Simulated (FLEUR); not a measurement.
**Energy of NbAu₂ along an even scaling of the cell**

System: NbAu₂ (3 atoms in the cell).
Method: Kohn-Sham DFT of a periodic cell, LDA, all-electron, no spin polarisation (FLEUR MaX-R8.1 (later development tree)).

The 5 runs differ only in the geometry, by an even scaling of the cell at fixed fractional positions. The structure derives from an entry of the Crystallography Open Database.

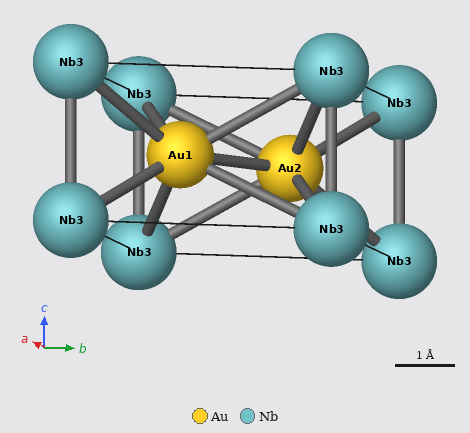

Figure 1. The structure of run 3 (ball-and-stick view of the cell of the calculation, seen at an oblique angle; atoms are numbered from 1 in the order of the input). An atom can appear more than once, as a periodic image.

## Input of run 3
```
<?xml version="1.0" encoding="UTF-8" standalone="no"?>
<fleurInput fleurInputVersion="0.39">
   <comment>
      NbAu2                                                                                               
   </comment>
   <calculationSetup>
      <cutoffs Kmax="4.34" Gmax="13.4" GmaxXC="13.4" numbands="0"/>
      <scfLoop itmax="60" minDistance="0.00001" maxIterBroyd="15" imix="Anderson" alpha="0.05" precondParam="0.0" spinf="2.0" sdNocoIR="T"/>
      <coreElectrons ctail="T" frcor="F" kcrel="0" coretail_lmax="0"/>
      <xcFunctional name="vwn" relativisticCorrections="F"/>
      <magnetism jspins="1"/>
      <soc l_soc="F" theta="0.0" phi="0.0" spav="F"/>
      <expertModes spex="0" secvar="F"/>
      <geometryOptimization l_f="F" forcealpha="1.0" forcemix="BFGS" epsdisp="0.00001" epsforce="0.00001"/>
      <ldaU l_linMix="F" mixParam="0.05" spinf="1.0"/>
   </calculationSetup>
   <cell>
      <bzIntegration valenceElectrons="51.0" mode="hist" fermiSmearingEnergy="0.00183747">
         <kPointListSelection listName="default-1"/>
         <!-- k-points included here -->
         <xi:include xmlns:xi="http://www.w3.org/2001/XInclude" href="kpts.xml"> </xi:include>
      </bzIntegration>
      <!-- symmetry operations included here -->
      <xi:include xmlns:xi="http://www.w3.org/2001/XInclude" href="sym.xml"> </xi:include>
      <bulkLattice scale="1.0000000000">
         <bravaisMatrix>
            <row-1>    8.7116374344060006     0.0000000000000000     0.0000000000000000</row-1>
            <row-2>   -4.3558187172030003     7.5444993266676645     0.0000000000000000</row-2>
            <row-3>    0.0000000000000000     0.0000000000000000     5.1400550589120000</row-3>
         </bravaisMatrix>
      </bulkLattice>
   </cell>
   <atomSpecies>
      <species name="Gold (Au)" element="Au" atomicNumber="79">
         <mtSphere radius="2.26" gridPoints="771" logIncrement="0.017"/>
         <atomicCutoffs lmax="9" lnonsphr="9"/>
         <electronConfig flipSpins="F">
            <coreConfig>(1s1/2) (2s1/2) (2p1/2) (2p3/2) (3s1/2) (3p1/2) (3p3/2) (4s1/2) (3d3/2) (3d5/2) (4p1/2) (4p3/2) (4d3/2) (4d5/2) (4f5/2) (4f7/2)</coreConfig>
            <valenceConfig>(5s1/2) (5p1/2) (5p3/2) (6s1/2) (5d3/2) (5d5/2)</valenceConfig>
            <stateOccupation state="(6s1/2)" spinUp="0.500000" spinDown="0.500000"/>
         </electronConfig>
         <energyParameters s="6" p="6" d="5" f="5"/>
         <lo type="SCLO" l="0" n="5" eDeriv="0"/>
         <lo type="SCLO" l="1" n="5" eDeriv="0"/>
         <lo type="SCLO" l="1" n="5" eDeriv="1"/>
         <lo type="SCLO" l="2" n="5" eDeriv="2"/>
         <lo type="SCLO" l="3" n="5" eDeriv="2"/>
      </species>
      <species name="Niobium (Nb)" element="Nb" atomicNumber="41">
         <mtSphere radius="2.31" gridPoints="787" logIncrement="0.016"/>
         <atomicCutoffs lmax="10" lnonsphr="10"/>
         <electronConfig flipSpins="F">
            <coreConfig>(1s1/2) (2s1/2) (2p1/2) (2p3/2) (3s1/2) (3p1/2) (3p3/2) (3d3/2) (3d5/2)</coreConfig>
            <valenceConfig>(4s1/2) (4p1/2) (4p3/2) (5s1/2) (4d3/2) (4d5/2)</valenceConfig>
            <stateOccupation state="(5s1/2)" spinUp="0.500000" spinDown="0.500000"/>
            <stateOccupation state="(4d3/2)" spinUp="0.800000" spinDown="0.800000"/>
            <stateOccupation state="(4d5/2)" spinUp="1.200000" spinDown="1.200000"/>
         </electronConfig>
         <energyParameters s="5" p="5" d="4" f="4"/>
         <lo type="SCLO" l="0" n="4" eDeriv="0"/>
         <lo type="SCLO" l="1" n="4" eDeriv="0"/>
         <lo type="SCLO" l="1" n="4" eDeriv="1"/>
         <lo type="SCLO" l="2" n="4" eDeriv="2"/>
         <lo type="SCLO" l="3" n="4" eDeriv="2"/>
      </species>
   </atomSpecies>
   <atomGroups>
      <atomGroup species="Gold (Au)">
         <relPos label="                   1">-1.000/3.000 1.000/3.000 1.000/2.000</relPos>
         <relPos label="                   2">1.000/3.000 -1.000/3.000 1.000/2.000</relPos>
         <force calculate="T" relaxXYZ="TTT"/>
      </atomGroup>
      <atomGroup species="Niobium (Nb)">
         <relPos label="                   3">.0000000000 .0000000000 .0000000000</relPos>
         <force calculate="T" relaxXYZ="TTT"/>
      </atomGroup>
   </atomGroups>
   <output dos="F" band="F" slice="F">
      <checks vchk="F" cdinf="F"/>
      <bandDOS minEnergy="-.5*Htr" maxEnergy="0.5*Htr" sigma="0.015" storeEVData="T"/>
      <vacuumDOS vacdos="F" integ="F" star="F" nstars="0" locx1="0.0" locy1="0.0" locx2="0.0" locy2="0.0" nstm="0" tworkf="0.0"/>
      <unfoldingBand unfoldBand="F" supercellX="1" supercellY="1" supercellZ="1"/>
      <plotting iplot="0" polar="F">
         <plot TwoD="T" vec1="  1.0  0.0  0.0" vec2="  0.0  1.0  0.0" vec3="  0.0  0.0  1.0" zero="  0.0  0.0  0.0" file="plot"/>
      </plotting>
      <chargeDensitySlicing numkpt="0" minEigenval="0.0" maxEigenval="0.0" nnne="0" pallst="F"/>
      <specialOutput eonly="F"/>
      <moessbauerParams electricFieldGradient="T" isomerShift="T" coreHyperfine="T" valenceHyperfine="T"/>
      <magneticCircularDichroism mcd="F" energyLo="-10.0" energyUp="0.0"/>
   </output>
  <!-- We include the file relax.xml here to enable relaxations (see documentation) -->
  <xi:include xmlns:xi="http://www.w3.org/2001/XInclude" href="relax.xml"> <xi:fallback/> </xi:include>
</fleurInput>
```

Command:
```bash
inpgen -f crystal.txt -profile fastHighL; fleur_MPI
```

Lattice vectors (Å) and fractional positions of run 3:
```
   4.610000    0.000000    0.000000
  -2.305000    3.992377    0.000000
   0.000000    0.000000    2.720000
Au  0.666667  0.333333  0.500000
Au  0.333333  0.666667  0.500000
Nb  0.000000  0.000000  0.000000
```

Run 2 has the same physical settings and fractional positions; its lattice vectors (Å) are:
```
   4.547695    0.000000    0.000000
  -2.273848    3.938419    0.000000
   0.000000    0.000000    2.683239
```

## Results, with one run withheld

| run | volume per atom (Å³) | free energy per atom, from the lowest run given (meV) |
| --- | --- | --- |
| 1 | 15.686 | 26.13 |
| 2 | 16.020 | ? |
| 3 | 16.687 | 0.00 |
| 4 | 17.355 | 28.05 |
| 5 | 17.688 | 52.65 |

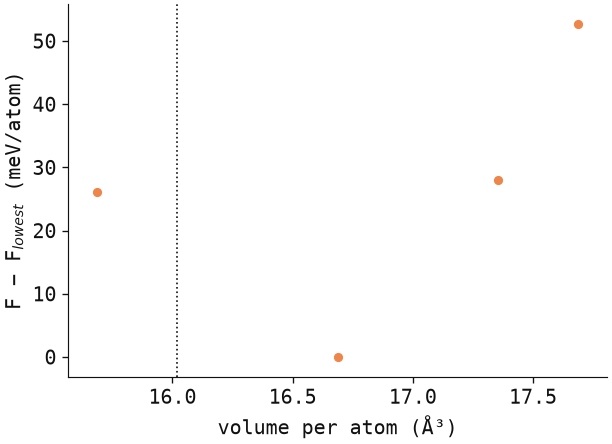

Figure 2. Free energy per atom of the runs given; the dotted line marks run 2.

What should run 2 give?

A quadratic polynomial in V^(−2/3) (the Birch–Murnaghan form), fitted to the 4 runs given, misses them by at most 0.16 meV per atom. With x = V^(−2/3) − 0.15230 Å⁻², it reads F = 3.1937 − 4603.1 x + 1.0638e+06 x² (meV per atom). At run 2 it gives 7.13 meV per atom, and the run itself gives 6.76. The fit has its minimum at 16.473 Å³ per atom, where V d²F/dV² gives 219 GPa. Cell shape and fractional positions are held, so this is the stiffness under even scaling; the relaxed bulk modulus wasn't computed.

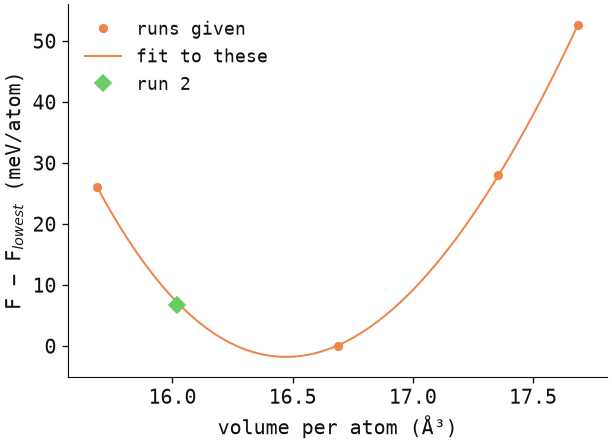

Figure 3. The fit and the withheld run.

## Output (run 2)
```
Welcome to FLEUR        (www.flapw.de)
      MaX-Release 8.1          (www.max-centre.eu)

 ========== k-point set info ==========
 Selected k-point list: default-1
 k-point list type: mesh
 7 x 7 x 10
 Number of k points: 48

 ------------Calculation Setup---------------------------
 Number of MPI-tasks      :            1
 Number of PE/node        :            1
 Number of OMP-threads    :            1
 Most efficient MPI parallelization for:
           1           2           3           4           6           8          12          16          24          48
 Additional eigenvalue parallelization possible
 Number of basis functions:          567
 Approximate size of matrices (H+S) per k-point:         0.005 GB
 --------------------------------------------------------

 Iteration:     1   Distance:      20.13927711 me/bohr^3

 Iteration:     2   Distance:      17.62550750 me/bohr^3

 Iteration:     3   Distance:       8.41455391 me/bohr^3

 Iteration:     4   Distance:       4.91962889 me/bohr^3

 Iteration:     5   Distance:       3.98928620 me/bohr^3

 Iteration:     6   Distance:       2.09782367 me/bohr^3

 Iteration:     7   Distance:       1.29728221 me/bohr^3

 Iteration:     8   Distance:       0.35958959 me/bohr^3

 Iteration:     9   Distance:       0.31932223 me/bohr^3

 Iteration:    10   Distance:       0.06795959 me/bohr^3

 Iteration:    11   Distance:       0.05586310 me/bohr^3

 Iteration:    12   Distance:       0.00571021 me/bohr^3

 Iteration:    13   Distance:       0.00306774 me/bohr^3

 Iteration:    14   Distance:       0.00104920 me/bohr^3

 Iteration:    15   Distance:       0.00012553 me/bohr^3

 Iteration:    16   Distance:       0.00011813 me/bohr^3

 Iteration:    17   Distance:       0.00003836 me/bohr^3

 Iteration:    18   Distance:       0.00001468 me/bohr^3

 Iteration:    19   Distance:       0.00000717 me/bohr^3

 ********************************************************************
 Run finished successfully
 Stop message:
   all done
 ********************************************************************
```

Notes: Spin–orbit coupling is left out, which matters for Au.

Time and hardware: 5 timed runs behind this (LDA equation of state; inputs of 3 atoms) took 58 to 60 s of wall time each (median 59 s), on one thread of AMD EPYC 9R45 (Zen 5). The hosts were shared, so the times are rough.
